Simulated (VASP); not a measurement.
# CdS: infrared lines

Greenockite (CdS, space group P6₃mc, No. 186), a = 4.084 Å and c = 6.657 Å. The modes were computed with LDA in VASP, at the computed lattice constants. Each line is drawn with a width of 12 cm⁻¹, chosen for the plot; the lines are those of transverse modes, and the longitudinal ones of polar modes lie higher.

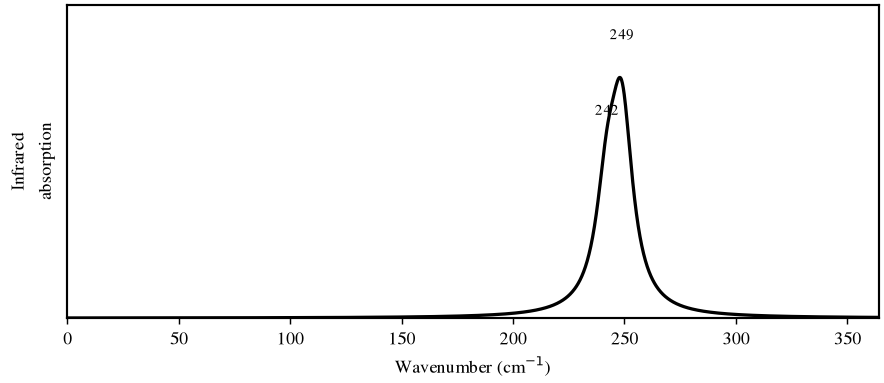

**At which wavenumber is the strongest infrared line?** 248.8 cm⁻¹.

**How many lines does the infrared spectrum show, counting those above 3 % of the strongest?** Two, although there are 9 optical modes at the zone centre.

| frequency (cm⁻¹) | modes | infrared (strongest = 100) |
| --- | --- | --- |
| 43.4 | 2 | 0 |
| 137.8 | 1 | 0 |
| 242.2 | 1 | 55 |
| 248.8 | 2 | 100 |
| 261.5 | 2 | 0 |
| 307.2 | 1 | 0 |

Cost of the run (VASP, DFPT phonons and dielectric response, LDA, CdS, 4 atoms, k-mesh 10×10×6, cutoff 500 eV): 9.4 min of wall time on 8 MPI ranks of Intel Xeon Platinum 8259CL at 2.50GHz (Skylake/Cascade Lake), shared host.
